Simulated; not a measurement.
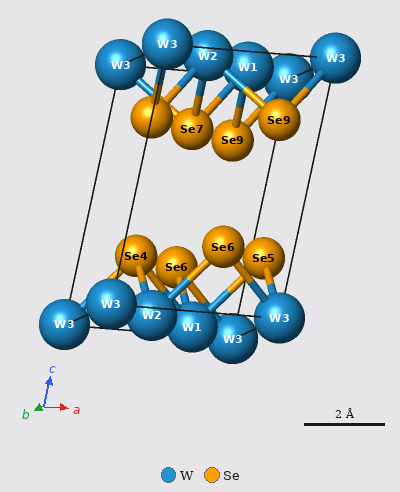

*The input geometry (ball-and-stick view of the cell of the calculation, seen at an oblique angle; atoms are numbered from 1 in the order of the input).*

Near neighbours in the crystal (not all of them lie inside the picture): W has 6 Se at 2.52 Å; Se has 3 W at 2.52 Å.

Single-point calculation of WSe2

WSe2 (9 atoms in the cell), computed with DFT PBEsol, scalar-relativistic, plane waves, PAW, no spin polarisation.

The structure derives from a Materials Project entry. It belongs to a series of runs on one base structure; here: band edges sought over the zone. Figures and captions count atoms from 1; the log counts them from 0 in places.

The input:
```yaml
crystal:
  lattice:
    - [0.0, -5.6678959878, 0.0]
    - [4.9085419115, -2.8339479939, 0.0]
    - [0.0, -1.8892986626, 6.6597821245]
  atoms:
    - { symbol: W, position: [0.6660029054, 0.6666666667, 0.0019912838] }
    - { symbol: W, position: [0.3326695721, 0.3333333333, 0.0019912838] }
    - { symbol: W, position: [0.9993362387, 1.0, 0.0019912838] }
    - { symbol: Se, position: [0.2488960864, 0.6666666667, 0.2533117409] }
    - { symbol: Se, position: [0.915562753, 0.3333333333, 0.2533117409] }
    - { symbol: Se, position: [0.5822294197, 1.0, 0.2533117409] }
    - { symbol: Se, position: [0.4164010082, 0.6666666667, 0.7507969753] }
    - { symbol: Se, position: [0.0830676749, 0.3333333333, 0.7507969753] }
    - { symbol: Se, position: [0.7497343416, 0.0, 0.7507969753] }
basis:
  ecutwfc: 420
kpoints:
  mp_grid: { grid: [6, 6, 4] }
  band_path: { path: [VBM, CBM], npoints: 2 }
hamiltonian:
  xc: pbesol
scf:
  occupations: { method: gaussian, width: 0.02 }
output:
  forces: true
  stress: true
  eigenvalues: true
checkpoint:
  read: start.run
  write: ck
  compress: false
  write_wavefunctions: false
  write_every: 100000
```

Run on 2 threads of Intel Xeon (Sapphire Rapids), 192 GiB of memory available, shared host.

Launched with:
```bash
dft run input.yaml --threads 2 --pin off --max-ram 5120MiB --backend cpu --events-out ev --progress --plain --runs-dir out
```

Log:
```
Engine: dft, x86_64-unknown-linux-gnu
Pseudopotentials: kind: paw
Pseudopotential: W, paw, valence charge 14, recommended cutoff 420 eV (normal), W.paw
Pseudopotential: Se, paw, valence charge 16, recommended cutoff 420 eV (normal), Se.paw
Functional definition: PBEsol
  exchange = pbesol_x
  correlation = pbesol_c
Crystal: 9 atoms, lattice volume = 185.282 Å³
Basis set: ecut = 420 eV, 3633 PW (Γ), exchange–correlation on 80×80×96 points (8 copies of the dense FFT grid, shifted against one another)
Bands: 83, of which v1, the nominal top of the filled ones, is band 69 counted from 1 (68 counted from 0)
Symmetry: 6 space group operations
Space group: R3m (ITA 160), of the structure as read, at distance tolerance 5.7e-5 Å
k-points: 47 of 144 (time reversal used)
Non-local potential: W, projectors of the file, l = 0: 3, l = 1: 2, l = 2: 2, l = 3: 1
Non-local potential: Se, projectors of the file, l = 0: 2, l = 1: 2, l = 2: 3, l = 3: 1
PAW form: soft (Blöchl's): semilocal exchange-correlation on the pseudo side does not see the compensation charge
PAW frozen core: W, regenerated for the run's functional, and the local potential with it (the file was generated under x = pbe(κ = 0.804, μ = 0.2195149727645171), c = pbe(β = 0.06672455060314922))
PAW frozen core: Se, regenerated for the run's functional, and the local potential with it (the file was generated under x = pbe(κ = 0.804, μ = 0.2195149727645171), c = pbe(β = 0.06672455060314922))
PAW one-centre angular grid: W, 590 points (default); XC on 64 Gauss nodes
PAW one-centre angular grid: Se, 590 points (default); XC on 64 Gauss nodes
Initial density: read from a saved state, or passed on in memory by an earlier SCF of this step, an earlier step, the calling program or the single point that the run made first
Initial wavefunctions: pseudopotential atomic-orbital guess
Functional: x = pbesol(κ = 0.804, μ = 0.12345679012345678), c = pbesol(β = 0.046)
iter 1 solved again at ethr=3.40e-8 eV; its pass at ethr=3.10e-3 eV (dr2=4.69e-5 eV) is discarded
SCF iter   1: F=—  HF=-63320.282716 eV  |F-HF|=—  |Δ(HF+E_count)|=         —  Δρ=6.53e-7  dr2=1.62e-9  ethr=3.40e-8  ⟨swp⟩=3.9  Hψ=24956  notcnv=0
eigensolver tolerance schedule: the retry pair's looser diagonalisation over-reported the residual by 28886.93 of it (diagonalisation noise at 0.46 of the residual, at the tolerance the schedule requests for it); recorded, not acted on — ethr = c·dr2/N_el stays at c = 1.0e-1
preconditioner: auto → Resta (q_TF=auto, 2.598 Å⁻¹)  ε∞=6.2  [insulator: Δε(μ)=1.112 eV  Ē_g=8.801 eV  σ=0.020 eV  W_gap=1.00  n_scr=58 (ndim 8)  ℏωp=20.0 eV  f_vac=0.071  D(μ)=0.00/eV (n_scr^D=0)  ε∞_Penn≈6.2]
SCF iter   2: F=-63320.282716 eV  HF=-63320.282716 eV  |F-HF|=1.53e-10  |Δ(HF+E_count)|=   2.56e-8  Δρ=2.57e-7  dr2=1.42e-10  ethr=1.18e-12  ⟨swp⟩=7.1  Hψ=16170  notcnv=0
SCF 1 converged in 2 iterations: F = -63320.282716 eV  dr2 = 1.42e-10
  greatest PAW one-centre occupation: 1.000 electrons in one spin orbital (limit 2), on the Se atom at site 5 (counted from 0), in its partial waves of l = 2
NSCF: frozen V_eff on 68 k-points
NSCF: frozen V_eff on 68 k-points
NSCF: frozen V_eff on 68 k-points
NSCF: frozen V_eff on 68 k-points
NSCF: frozen V_eff on 51 k-points
NSCF: frozen V_eff on 5 k-points
NSCF: frozen V_eff on 30 k-points
NSCF: frozen V_eff on 16 k-points
NSCF: frozen V_eff on 30 k-points
NSCF: frozen V_eff on 15 k-points
NSCF: frozen V_eff on 19 k-points
NSCF: frozen V_eff on 17 k-points
NSCF: frozen V_eff on 19 k-points
NSCF: frozen V_eff on 8 k-points
NSCF: frozen V_eff on 3 k-points
SCF converged after 2 iterations
Free energy (F): -63320.282716 eV
Harris-Foulkes:  -63320.282716 eV  (|F-HF|=1.53e-10)
Internal energy: -63320.282716 eV  (E = F + TS)
E sigma→0 (E₀):  -63320.282716 eV
Fermi energy:    12.980335 eV
--- Per-component energies (eV) ---
  E_band       = -2584.359116
  E_kinetic    = 2070.174157
  E_local      = -17865.119106  (includes V_loc(G=0)·N_el)
  E_nonlocal   = -3543.041620
  E_hartree    = 8570.393689
  E_xc         = -1419.363858
  E_vxc        = -1309.388175  (∫ρ·V_xc dr)
  E_paw        = -36516.966743  (= ΣΔE_a)
  E_vpaw       = 922.231878  (= ΣTr[D̂ρ^β])
  E_aug_tail   = -0.003852  (compensation charges beyond the density's cutoff)
  E_ewald      = -14623.071463
  E_core_change = 6.716079  (= ΣΔE_core)
  E_smearing   = -0.000000  (= −TS)
  E_closure    = -0.000000  (closes the sum)
  Σ components = -63320.282716   (vs F -63320.282716, Δ=0.00e0)
--- Forces (eV/Å), atoms counted from 1 ---
  atom   1  W      0.00000000     0.00013374    -0.00056027
  atom   2  W      0.00000000     0.00013374    -0.00056027
  atom   3  W      0.00000000     0.00013374    -0.00056027
  atom   4  Se     0.00000000    -0.00008599    -0.00016544
  atom   5  Se     0.00000000    -0.00008599    -0.00016544
  atom   6  Se     0.00000000    -0.00008599    -0.00016544
  atom   7  Se    -0.00000000    -0.00004776     0.00072432
  atom   8  Se     0.00000000    -0.00004776     0.00072432
  atom   9  Se     0.00000000    -0.00004776     0.00072432
  max |Σ_I F_I| component: 4.15e-6 eV/Å
--- Stress (GPa, compression-positive) ---
        0.037462       0.000000      -0.000000
       -0.000000       0.037418       0.000442
        0.000000       0.000442      -0.032927
  P = ⅓ Tr σ = 0.0140 GPa (0.140 kbar)
--- Band table (eV; the first three rows and the last of 47) ---
  k-point 0: bands = ["-61.6653", "-61.6526", "-61.6526", "-35.3356", "-35.3356", "-35.3348", "-35.3348", "-35.3337", "-35.3337", "-35.3325", "-35.3325", "-35.3321", "-35.3321", "-35.3318", "-35.3318", "-35.3084", "-35.3084", "-35.3076", "-35.3076", "-35.3065", "-35.3065", "-35.3058", "-35.3058", "-35.3055", "-35.3055", "-35.3044", "-35.3044", "-35.2945", "-35.2920", "-35.2920", "-35.2912", "-35.2886", "-35.2886", "-25.9996", "-25.9996", "-25.9710", "-25.9710", "-25.9668", "-25.9075", "-25.9075", "-25.8115", "-25.8115", "-2.7815", "-1.2550", "-0.3045", "-0.3045", "-0.2178", "-0.2178", "5.4330", "6.6914", "6.6914", "6.8518", "6.8518", "7.7250", "7.7250", "8.3897", "8.3897", "8.8686", "8.8686", "9.8180", "9.8180", "9.8800", "9.8800", "11.0218", "11.0218", "11.1855", "11.3574", "12.2119", "12.2119", "13.9011", "13.9011", "14.9038", "14.9038", "15.2100", "15.2100", "15.5034", "15.5034", "15.7910", "15.7910", "16.9849", "17.2192", "17.2192", "17.9255"]
  k-point 1: bands = ["-61.6653", "-61.6526", "-61.6526", "-35.3356", "-35.3356", "-35.3348", "-35.3348", "-35.3337", "-35.3337", "-35.3325", "-35.3325", "-35.3321", "-35.3321", "-35.3318", "-35.3318", "-35.3084", "-35.3084", "-35.3076", "-35.3076", "-35.3065", "-35.3065", "-35.3058", "-35.3058", "-35.3055", "-35.3055", "-35.3043", "-35.3043", "-35.2944", "-35.2920", "-35.2920", "-35.2913", "-35.2886", "-35.2886", "-25.9996", "-25.9996", "-25.9710", "-25.9710", "-25.9668", "-25.9075", "-25.9075", "-25.8115", "-25.8115", "-2.7016", "-1.4003", "-0.3045", "-0.3045", "-0.2178", "-0.2178", "5.8147", "6.6906", "6.6906", "6.8533", "6.8533", "7.7223", "7.7223", "8.3956", "8.3956", "8.8638", "8.8638", "9.8189", "9.8189", "9.8546", "9.8735", "9.8735", "11.0342", "11.0342", "12.1742", "12.2123", "12.2123", "13.9011", "13.9011", "14.8958", "14.8958", "15.2440", "15.2441", "15.4543", "15.4543", "15.8107", "15.8107", "17.1645", "17.1645", "17.3529", "18.0107"]
  k-point 2: bands = ["-61.6653", "-61.6526", "-61.6526", "-35.3356", "-35.3356", "-35.3348", "-35.3348", "-35.3337", "-35.3337", "-35.3325", "-35.3325", "-35.3321", "-35.3321", "-35.3318", "-35.3318", "-35.3084", "-35.3084", "-35.3076", "-35.3076", "-35.3065", "-35.3065", "-35.3058", "-35.3058", "-35.3055", "-35.3055", "-35.3043", "-35.3043", "-35.2944", "-35.2920", "-35.2920", "-35.2914", "-35.2886", "-35.2886", "-25.9996", "-25.9996", "-25.9710", "-25.9710", "-25.9668", "-25.9074", "-25.9074", "-25.8115", "-25.8115", "-2.6030", "-1.5612", "-0.3045", "-0.3045", "-0.2178", "-0.2178", "6.3222", "6.6898", "6.6898", "6.8546", "6.8546", "7.7197", "7.7197", "8.4016", "8.4016", "8.8589", "8.8589", "8.9714", "9.8198", "9.8198", "9.8671", "9.8671", "11.0466", "11.0466", "12.2128", "12.2128", "12.4245", "13.9011", "13.9011", "14.8881", "14.8881", "15.2987", "15.2987", "15.3850", "15.3850", "15.8306", "15.8306", "17.1161", "17.1161", "17.6779", "18.0969"]
  k-point 46: bands = ["-61.6595", "-61.6564", "-61.6547", "-35.3358", "-35.3355", "-35.3354", "-35.3348", "-35.3346", "-35.3344", "-35.3332", "-35.3324", "-35.3321", "-35.3313", "-35.3312", "-35.3304", "-35.3081", "-35.3078", "-35.3073", "-35.3072", "-35.3072", "-35.3069", "-35.3061", "-35.3058", "-35.3055", "-35.3049", "-35.3049", "-35.3046", "-35.2932", "-35.2927", "-35.2923", "-35.2901", "-35.2893", "-35.2890", "-26.0429", "-25.9988", "-25.9397", "-25.9394", "-25.9250", "-25.9171", "-25.8705", "-25.8698", "-25.8438", "-1.7100", "-1.2354", "-1.0495", "-0.8267", "-0.5782", "-0.4323", "6.0328", "6.6561", "7.1932", "7.1986", "7.5931", "7.8222", "7.8279", "7.8930", "8.2522", "9.1906", "9.2299", "9.6369", "10.1682", "10.1806", "10.4572", "10.5567", "10.6165", "10.6463", "11.3430", "11.4452", "11.4477", "13.7837", "14.3945", "14.4171", "14.7264", "14.7897", "14.8415", "14.9601", "15.6194", "16.1115", "16.4130", "16.4733", "16.6289", "17.6529", "19.0987"]
```

Results in brief:

- outcome: converged
- space group (tolerance 0.01 Å): R3m (160)
- electrons treated: 138
- free energy: −63320.2827 eV
- Fermi energy: 12.980 eV
- gap on the k-point mesh: 1.11 eV
- gap on the band path: 1.09 eV
- pressure: 0.01 GPa
- largest force (length of the vector): 0.001 eV/Å
- wall time: 2.6 min (CPU time 5 min)
- peak memory: 0.89 GiB

Spin–orbit coupling is left out, which matters for W.
